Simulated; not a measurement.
**Geometry relaxation, with input and output: In2O3 (part 1 of 2)**

- system: In2O3 (10 atoms in the cell)
- method: DFT, PBEsol, plane waves, PAW, no spin polarisation

The structure derives from a Materials Project entry. Figures and captions count atoms from 1; the log counts them from 0 in places.

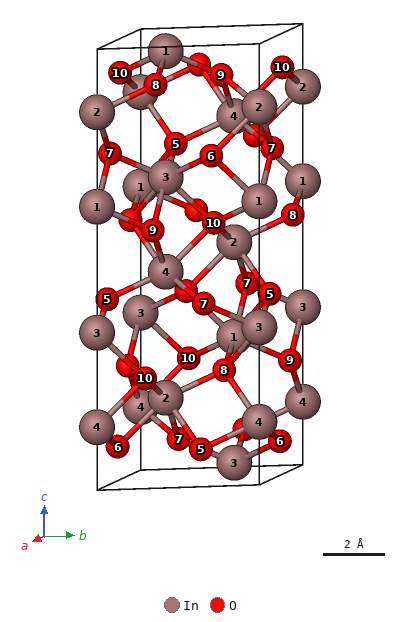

Figure 1. The structure as given in the input (ball-and-stick view of the cell 3 times as large as that of the calculation, set on its symmetry axes, seen slightly off an axis; atoms are numbered from 1 in the order of the input). Near neighbours in the crystal (not all of them lie inside the picture): In has 6 O at 2.13 to 2.26 Å; O has 4 In at 2.13 to 2.26 Å.

### The input
```yaml
crystal:
  lattice:
    - [2.7581043173, 1.59239227, 4.8636867567]
    - [-2.7581043173, 1.59239227, 4.8636867567]
    - [0.0, -3.18478454, 4.8636867567]
  atoms:
    - { symbol: In, position: [0.642884, 0.642884, 0.642884] }
    - { symbol: In, position: [0.857116, 0.857116, 0.857116] }
    - { symbol: In, position: [0.357116, 0.357116, 0.357116] }
    - { symbol: In, position: [0.142884, 0.142884, 0.142884] }
    - { symbol: O, position: [0.0464953, 0.75, 0.4535047] }
    - { symbol: O, position: [0.75, 0.4535047, 0.0464953] }
    - { symbol: O, position: [0.4535047, 0.0464953, 0.75] }
    - { symbol: O, position: [0.9535047, 0.25, 0.5464953] }
    - { symbol: O, position: [0.5464953, 0.9535047, 0.25] }
    - { symbol: O, position: [0.25, 0.5464953, 0.9535047] }
basis:
  ecutwfc: "40.4 Ry"
kpoints:
  mp_grid: { grid: [4, 4, 4] }
hamiltonian:
  xc: pbesol
scf:
  occupations: { method: gaussian, width: 0.02 }
output:
  forces: true
  eigenvalues: true
  stress: true
relax:
  adjacent_minimum: "off"
  f_tol: 0.005
  max_steps: 80
  cell: { stress_tol: 0.05 }
```

Run on 8 threads of Arm Neoverse V1, 24 GiB of memory available, shared host.

Run as:
```bash
dft run input.yaml --threads 8 --pin off --max-ram 14336MiB --backend cpu --events-out ev --progress --plain --runs-dir out
```

### The program's output
```
The last accepted step is kept in [file] (removed where the run ends without a failure and the disk answers)
Engine: dft, aarch64-unknown-linux-gnu
Pseudopotentials: kind: paw
Pseudopotential: In, paw, valence charge 13, recommended cutoff 420 eV (normal), In.paw
Pseudopotential: O, paw, valence charge 6, recommended cutoff 420 eV (normal), O.paw
Functional definition: PBEsol
  exchange = pbesol_x
  correlation = pbesol_c
Crystal: 10 atoms, lattice volume = 128.167 Å³
Basis set: ecut = 549.6700021689576 eV, 3775 PW (Γ), exchange–correlation on 90×90×90 points (8 copies of the dense FFT grid, shifted against one another)
Bands: 54, of which v1, the nominal top of the filled ones, is band 44 counted from 1 (43 counted from 0)
Symmetry: 12 space group operations
Space group: R-3c (ITA 167), of the structure as read, at distance tolerance 5.0e-5 Å
k-points: 13 of 64
Non-local potential: In, projectors of the file, l = 0: 2, l = 1: 2, l = 2: 2, l = 3: 2
Non-local potential: O, projectors of the file, l = 0: 2, l = 1: 2, l = 2: 1
PAW form: soft (Blöchl's): semilocal exchange-correlation on the pseudo side does not see the compensation charge
PAW frozen core: In, regenerated for the run's functional, and the local potential with it (the file was generated under x = pbe(κ = 0.804, μ = 0.2195149727645171), c = pbe(β = 0.06672455060314922))
PAW frozen core: O, regenerated for the run's functional, and the local potential with it (the file was generated under x = pbe(κ = 0.804, μ = 0.2195149727645171), c = pbe(β = 0.06672455060314922))
PAW one-centre angular grid: In, 590 points (default); XC on 64 Gauss nodes
PAW one-centre angular grid: O, 110 points (default); XC on 64 Gauss nodes
Initial density: superposition of atomic densities (neutral atoms: chi_scale 0, normalization atom), corrected by the library's trained network
Initial wavefunctions: pseudopotential atomic-orbital guess
Functional: x = pbesol(κ = 0.804, μ = 0.12345679012345678), c = pbesol(β = 0.046)
SCF iter   1: F=—  HF=-25467.705759 eV  |F-HF|=—  |Δ(HF+E_count)|=         —  Δρ=1.64e-2  dr2=2.87e-1  ethr=1.77e-3  ⟨swp⟩=6.5  Hψ=2916  notcnv=0
preconditioner: auto → Resta (q_TF=auto, 2.563 Å⁻¹)  ε∞=4.7  [insulator: Δε(μ)=0.945 eV  Ē_g=16.077 eV  σ=0.020 eV  W_gap=1.00  n_scr=32 (ndim 8)  ℏωp=30.8 eV  f_vac=0.022  D(μ)=0.00/eV (n_scr^D=0)  ε∞_Penn≈4.7]
SCF iter   2: F=—  HF=-25467.629310 eV  |F-HF|=—  |Δ(HF+E_count)|=   7.64e-2  Δρ=3.21e-3  dr2=5.84e-3  ethr=3.26e-4  ⟨swp⟩=2.0  Hψ=1063  notcnv=0  defer=64
SCF iter   3: F=—  HF=-25467.627763 eV  |F-HF|=—  |Δ(HF+E_count)|=   1.55e-3  Δρ=1.28e-3  dr2=1.31e-3  ethr=6.63e-6  ⟨swp⟩=2.2  Hψ=1189  notcnv=0  defer=64
SCF iter   4: F=—  HF=-25467.627633 eV  |F-HF|=—  |Δ(HF+E_count)|=   1.29e-4  Δρ=4.29e-4  dr2=1.88e-4  ethr=1.49e-6  ⟨swp⟩=2.0  Hψ=898  notcnv=0  defer=64
SCF iter   5: F=—  HF=-25467.627643 eV  |F-HF|=—  |Δ(HF+E_count)|=   1.00e-5  Δρ=6.53e-5  dr2=8.05e-6  ethr=2.14e-7  ⟨swp⟩=2.0  Hψ=1147  notcnv=0  defer=64
SCF iter   6: F=—  HF=-25467.627659 eV  |F-HF|=—  |Δ(HF+E_count)|=   1.52e-5  Δρ=8.99e-6  dr2=1.53e-7  ethr=9.14e-9  ⟨swp⟩=2.6  Hψ=1140  notcnv=0  defer=64
SCF iter   7: F=-25467.627659 eV  HF=-25467.627659 eV  |F-HF|=4.68e-9  |Δ(HF+E_count)|=   1.17e-7  Δρ=1.91e-6  dr2=6.85e-9  ethr=1.14e-10  ⟨swp⟩=10.5  Hψ=2990  notcnv=0
SCF 1 converged in 7 iterations: F = -25467.627659 eV  dr2 = 6.85e-9
  greatest PAW one-centre occupation: 0.990 electrons in one spin orbital (limit 2), on the In atom at site 3 (counted from 0), in its partial waves of l = 2
relax step   1: F+E_penalty+E_count = -25467.62765869 eV  Δ(F+E_penalty+E_count) = +0.000e0 eV  max|allowed force component| = 3.254e-2 eV/Å  Δτ_max = 0.0000 Å  P = -0.827 GPa  Ω = 128.167 Å³  (7 SCF iters, dr2 threshold 1.00e-7 eV, accepted)
Crystal: 10 atoms, lattice volume = 127.406 Å³
Basis set: ecut = 549.6700021689576 eV, 3757 PW (Γ), exchange–correlation on 90×90×90 points (8 copies of the dense FFT grid, shifted against one another)
Initial density: handed on by an earlier stage of this run
Initial wavefunctions: those handed on with the density
iter 1 solved again at ethr=1.43e-6 eV; its pass at ethr=3.10e-3 eV (dr2=1.26e-3 eV) is discarded
SCF iter   1: F=—  HF=-25467.630391 eV  |F-HF|=—  |Δ(HF+E_count)|=         —  Δρ=1.22e-3  dr2=1.20e-3  ethr=1.43e-6  ⟨swp⟩=3.1  Hψ=3227  notcnv=0  defer=1
preconditioner: auto → Resta (q_TF=auto, 2.565 Å⁻¹)  ε∞=4.7  [insulator: Δε(μ)=1.131 eV  Ē_g=16.151 eV  σ=0.020 eV  W_gap=1.00  n_scr=32 (ndim 8)  ℏωp=30.9 eV  f_vac=0.017  D(μ)=0.00/eV (n_scr^D=0)  ε∞_Penn≈4.7]
SCF iter   2: F=—  HF=-25467.630014 eV  |F-HF|=—  |Δ(HF+E_count)|=   3.77e-4  Δρ=4.94e-4  dr2=1.84e-4  ethr=1.36e-6  ⟨swp⟩=2.8  Hψ=1361  notcnv=0
SCF iter   3: F=—  HF=-25467.629997 eV  |F-HF|=—  |Δ(HF+E_count)|=   1.70e-5  Δρ=1.48e-4  dr2=3.21e-5  ethr=2.09e-7  ⟨swp⟩=2.0  Hψ=962  notcnv=0
SCF iter   4: F=—  HF=-25467.629995 eV  |F-HF|=—  |Δ(HF+E_count)|=   2.38e-6  Δρ=5.66e-5  dr2=5.96e-6  ethr=3.65e-8  ⟨swp⟩=2.2  Hψ=971  notcnv=0
SCF iter   5: F=-25467.629996 eV  HF=-25467.629995 eV  |F-HF|=1.58e-7  |Δ(HF+E_count)|=   4.10e-7  Δρ=1.37e-5  dr2=3.11e-7  ethr=1.14e-9  ⟨swp⟩=3.7  Hψ=2885  notcnv=0
SCF 2 converged in 5 iterations: F = -25467.629996 eV  dr2 = 3.11e-7
  greatest PAW one-centre occupation: 0.990 electrons in one spin orbital (limit 2), on the In atom at site 2 (counted from 0), in its partial waves of l = 2
relax step   2: F+E_penalty+E_count = -25467.62999550 eV  Δ(F+E_penalty+E_count) = -2.337e-3 eV  max|allowed force component| = 1.210e-2 eV/Å  Δτ_max = 0.0053 Å  P = +0.075 GPa  Ω = 127.406 Å³  energy of the carried Pulay correction = +9.559e-5 eV  (5 SCF iters, dr2 threshold 1.00e-6 eV, accepted)
Crystal: 10 atoms, lattice volume = 127.466 Å³
iter 1 solved again at ethr=3.66e-8 eV; its pass at ethr=3.10e-3 eV (dr2=3.22e-5 eV) is discarded
SCF iter   1: F=—  HF=-25467.630019 eV  |F-HF|=—  |Δ(HF+E_count)|=         —  Δρ=2.21e-4  dr2=3.23e-5  ethr=3.66e-8  ⟨swp⟩=2.5  Hψ=2777  notcnv=0  defer=1
preconditioner: auto → Resta (q_TF=auto, 2.565 Å⁻¹)  ε∞=4.7  [insulator: Δε(μ)=1.126 eV  Ē_g=16.145 eV  σ=0.020 eV  W_gap=1.00  n_scr=32 (ndim 8)  ℏωp=30.9 eV  f_vac=0.018  D(μ)=0.00/eV (n_scr^D=0)  ε∞_Penn≈4.7]
SCF iter   2: F=—  HF=-25467.630019 eV  |F-HF|=—  |Δ(HF+E_count)|=   3.43e-8  Δρ=9.59e-5  dr2=5.00e-6  ethr=3.66e-8  ⟨swp⟩=2.0  Hψ=962  notcnv=0
SCF iter   3: F=—  HF=-25467.630035 eV  |F-HF|=—  |Δ(HF+E_count)|=   1.61e-5  Δρ=1.78e-5  dr2=2.86e-7  ethr=5.68e-9  ⟨swp⟩=2.0  Hψ=968  notcnv=0
SCF iter   4: F=—  HF=-25467.630035 eV  |F-HF|=—  |Δ(HF+E_count)|=   1.89e-8  Δρ=9.41e-6  dr2=8.69e-8  ethr=3.25e-10  ⟨swp⟩=2.6  Hψ=1256  notcnv=0
SCF iter   5: F=-25467.630035 eV  HF=-25467.630035 eV  |F-HF|=1.78e-9  |Δ(HF+E_count)|=   2.16e-8  Δρ=1.69e-6  dr2=5.28e-9  ethr=1.74e-11  ⟨swp⟩=3.2  Hψ=2783  notcnv=0
SCF 3 converged in 5 iterations: F = -25467.630035 eV  dr2 = 5.28e-9
relax step   3: F+E_penalty+E_count = -25467.63003547 eV  Δ(F+E_penalty+E_count) = -3.997e-5 eV  max|allowed force component| = 4.259e-3 eV/Å  Δτ_max = 0.0013 Å  P = +0.002 GPa  Ω = 127.466 Å³  energy of the carried Pulay correction = +8.807e-5 eV  (5 SCF iters, dr2 threshold 1.53e-8 eV, accepted)
Initial wavefunctions: pseudopotential atomic-orbital guess (no wavefunctions were taken with the density)
iter 1 solved again at ethr=1.60e-8 eV; its pass at ethr=3.10e-3 eV (dr2=1.41e-5 eV) is discarded
SCF iter   1: F=—  HF=-25467.629910 eV  |F-HF|=—  |Δ(HF+E_count)|=         —  Δρ=7.20e-6  dr2=1.12e-8  ethr=1.60e-8  ⟨swp⟩=3.9  Hψ=5003  notcnv=0
SCF iter   2: F=—  HF=-25467.629938 eV  |F-HF|=—  |Δ(HF+E_count)|=   2.79e-5  Δρ=3.80e-6  dr2=3.43e-9  ethr=1.28e-11  ⟨swp⟩=3.1  Hψ=1422  notcnv=0
SCF iter   3: F=—  HF=-25467.629938 eV  |F-HF|=—  |Δ(HF+E_count)|=   5.31e-9  Δρ=5.21e-7  dr2=3.31e-10  ethr=3.90e-12  ⟨swp⟩=2.7  Hψ=1241  notcnv=0
SCF iter   4: F=-25467.629938 eV  HF=-25467.629938 eV  |F-HF|=3.64e-12  |Δ(HF+E_count)|=  2.55e-11  Δρ=1.98e-7  dr2=5.21e-11  ethr=1.00e-12  ⟨swp⟩=5.6  Hψ=2446  notcnv=0
SCF 4 converged in 4 iterations: F = -25467.629938 eV  dr2 = 5.21e-11
relax step   4: F+E_penalty+E_count = -25467.62993776 eV  Δ(F+E_penalty+E_count) = +9.771e-5 eV  max|allowed force component| = 4.231e-3 eV/Å  Δτ_max = 0.0000 Å  P = +0.003 GPa  Ω = 127.466 Å³  stress off target by 4.51e-2 GPa  SCF on the basis re-selected at this cell (its energy is not comparable with the rows above)  (4 SCF iters)
```

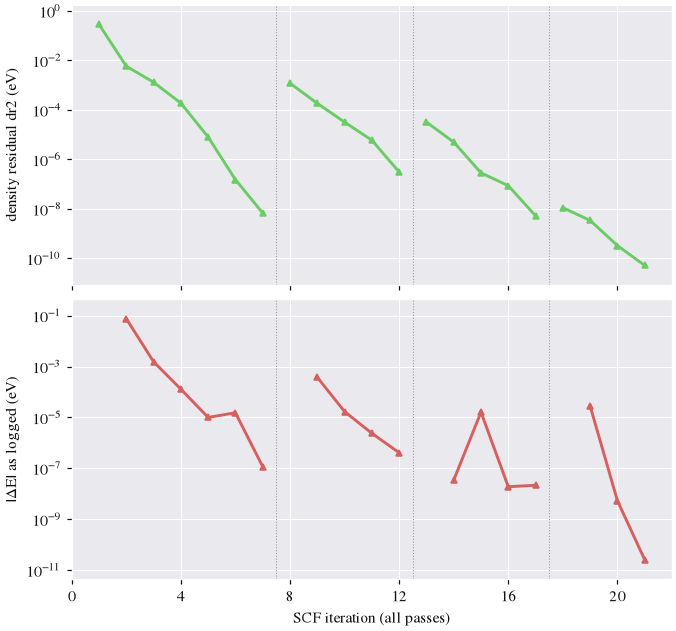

Figure 2. Convergence of the self-consistent field: density residual dr2 and size of the energy change against the SCF iteration. The dotted lines part the SCF passes of the relaxation: geometry steps, rejected trials and re-solves on a re-selected basis. The passes take 7, 5, 5 and 4 iterations.

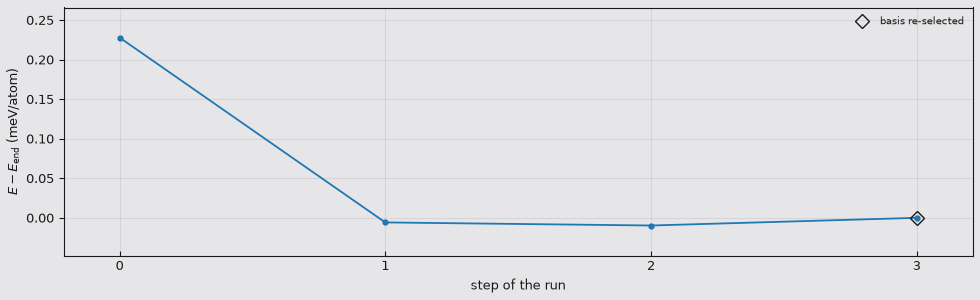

Figure 3. Progress of the relaxation, step by step (the first geometry is step 0 here and step 1 in the log). The largest moves relative to the cell, 0.004 Å, are those of In1, In2, In3 and In4. By element the largest moves are In 0.004 Å, O 0.003 Å. The volume changes by −0.5 %, with a = b 5.516 → 5.512 Å (−0.1 %), c 14.591 → 14.532 Å (−0.4 %). Among the contacts that change: In1–O5 2.262 → 2.258 Å. The space group stays R-3c (No. 167). Over 2 geometry steps the energy falls by 0.2 meV per atom. Largest force component: 0.033 eV/Å at the start, 0.0042 eV/Å at the end. Pressure: −0.83 GPa at the start and 0.00 GPa at the end. A last SCF at the same geometry on a re-selected plane-wave basis shifts the energy by +0.0 meV per atom. (Atoms are counted from 1 in the order of the input.)

```
basis re-selected at this cell: Δ(F+E_penalty+E_count) = +9.771e-5 eV, ΔP = +0.001 GPa vs the last step (what re-selecting the basis moved, of the pressure what is left beyond the Pulay correction that the steps carried, after the strain that the cell walked since its last selection, with what the two solves' SCF thresholds leave and, on support functions, any second-order correction that the steps lacked; it is no measure of the basis error at this ecutwfc). This SCF's stress stands 4.51e-2 GPa from its target on what of the cell is left free (relax.cell.stress_tol is 5.00e-2 GPa) and its largest allowed force component is 4.23e-3 eV/Å (relax.f_tol is 5.00e-3 eV/Å): within both
SCF converged after 4 iterations
Free energy (F): -25467.629938 eV
Harris-Foulkes:  -25467.629938 eV  (|F-HF|=3.64e-12)
Internal energy: -25467.629938 eV  (E = F + TS)
E sigma→0 (E₀):  -25467.629938 eV
Fermi energy:    9.241710 eV
```

Run time: the run behind this (10 atoms in its input) needed 5.1 s of wall time on 8 threads of Arm Neoverse V1. The machine was shared, and the program was a development build.
